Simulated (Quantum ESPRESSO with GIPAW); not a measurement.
# Ta₂O₅: what parts the ¹⁷O shieldings of O(1) and O(3)

Ta₂O₅ in the monoclinic space group C2/c. Shieldings were computed by the GIPAW method with PBEsol in Quantum ESPRESSO, after the atoms had been relaxed in the given cell. The method adds up four parts: the currents of the core electrons, of the valence electrons as smooth waves, and two corrections for what these waves miss close to the nucleus, one diamagnetic and one paramagnetic.

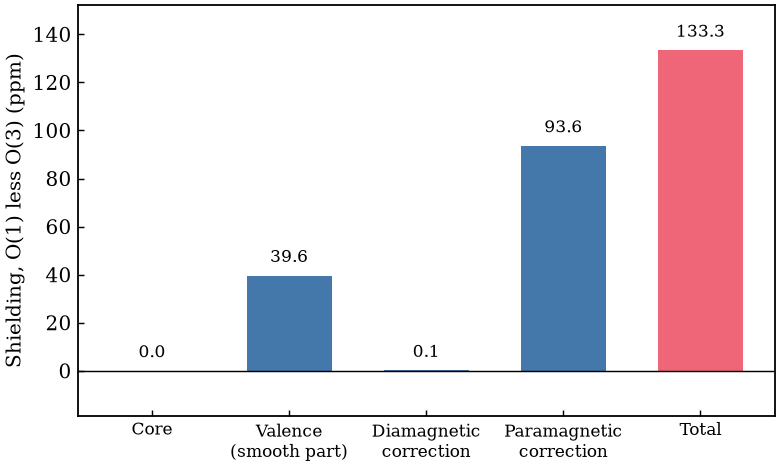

| site | neighbours | core | valence | diamagnetic corr. | paramagnetic corr. | shielding (ppm) |
| --- | --- | --- | --- | --- | --- | --- |
| O(3) | two Ta at 1.91 Å | 270.5 | −72.1 | 17.6 | −448.8 | −232.8 |
| O(2) | two Ta at 1.84 to 1.98 Å | 270.5 | −71.3 | 17.6 | −446.5 | −229.6 |
| O(1) | three Ta at 1.99 to 2.14 Å | 270.5 | −32.5 | 17.7 | −355.2 | −99.5 |

O(1) is shielded by 133.3 ppm more than O(3). Most of this, 93.6 ppm, comes from the paramagnetic correction. The core part is that of the free atom and so the same on both. The paramagnetic part depends on how easily the field mixes filled with empty states around the atom, which is where neighbours and bonds tell. Spin–orbit coupling, which Ta would call for, is left out. A first run gave the cell a pressure of 14 GPa, so it stands for a compressed form.

Wall times in the study that this comes from, which may hold more runs than are used here (PBEsol, Ta2O5, 14 atoms, k-mesh 4×4×4, cutoff 55 Ry), all on 4 MPI ranks of Arm Neoverse V1, shared host:

| program | run | wall time |
| --- | --- | --- |
| Quantum ESPRESSO's pw.x | SCF | 11 min |
| Quantum ESPRESSO's gipaw.x | NMR shieldings | 54 min |

Each time is that of one step. Some steps read the files of earlier runs, which need not all be listed here.

[This study's Quantum ESPRESSO runs used a patched development version (8.0dev).]
